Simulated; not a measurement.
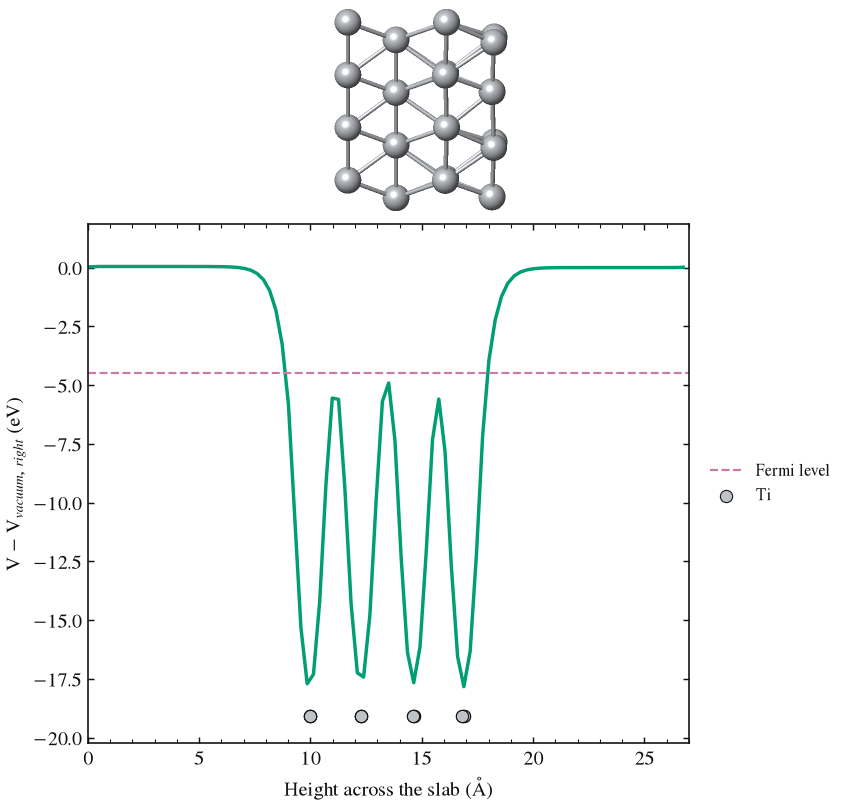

Plane-averaged electrostatic potential energy of an electron across the slab; circles at the bottom mark the heights of the atoms. The structure is drawn too.

This input was run:

```
crystal:
  lattice:
    - [5.772929951, 0.0, 0.0]
    - [-2.8864649755, 4.9995039918, 0.0]
    - [0.0, 0.0, 27.022723473]
  atoms:
    - { symbol: Ti, position: [0.3333333333, 0.1666666667, 0.29604714] }
    - { symbol: Ti, position: [0.3333333333, 0.6666666667, 0.29604714] }
    - { symbol: Ti, position: [0.8333333333, 0.1666666667, 0.29604714] }
    - { symbol: Ti, position: [0.8333333333, 0.6666666667, 0.29604714] }
    - { symbol: Ti, position: [0.1666666667, 0.3333333333, 0.3806811393] }
    - { symbol: Ti, position: [0.1666666667, 0.8333333333, 0.3806811393] }
    - { symbol: Ti, position: [0.6666666667, 0.3333333333, 0.3806811393] }
    - { symbol: Ti, position: [0.6666666667, 0.8333333333, 0.3806811393] }
    - { symbol: Ti, position: [0.3371486519, 0.1654369808, 0.4694597065] }
    - { symbol: Ti, position: [0.3248095501, 0.6500607493, 0.4680555706] }
    - { symbol: Ti, position: [0.8286767194, 0.1661682279, 0.4693081674] }
    - { symbol: Ti, position: [0.8342567401, 0.6684551643, 0.467186399] }
    - { symbol: Ti, position: [0.1523461451, 0.3046984917, 0.5529542664] }
    - { symbol: Ti, position: [0.1696556528, 0.8246669129, 0.5495235468] }
    - { symbol: Ti, position: [0.6782853686, 0.3560010119, 0.5522086017] }
    - { symbol: Ti, position: [0.6551190964, 0.8253529098, 0.5492733007] }
basis:
  ecutwfc: 420
kpoints:
  mp_grid: { grid: [4, 4, 1] }
hamiltonian:
  xc: pbe
  dispersion: d3bj
scf:
  occupations: { method: gaussian, width: 0.1 }
output:
  forces: true
  eigenvalues: true
  write_density: true
  volumetric_format: npy
efield:
  axis: 3
  dipole_correction: true
  ramp_width: 0.04
```

Launched with:
```bash
dft run input.yaml --threads 4 --pin off --max-ram 10240MiB --backend cpu --events-out ev --progress --plain --runs-dir out
```

Q: Read off the work function of each face.

A: The work function is 4.48 eV on the top face and 4.53 eV on the bottom face. The two vacuum levels nearly agree, so the slab has next to no dipole along its normal.

Q: How thick are slab and vacuum?

A: The outermost atoms are 6.9 Å apart, which leaves 20.1 Å of vacuum in a cell 27.0 Å high.

The atoms aren't at rest in this cell (largest force 0.5 eV/Å), so the relaxed material can differ.

Time and hardware: a run of the PBE+D3(BJ) single point behind this (16 atoms in its input) needed 30 s of wall time on 4 threads of Arm Neoverse V1, with a peak memory of 2 GiB. The host was shared with other jobs. The program was a development build.
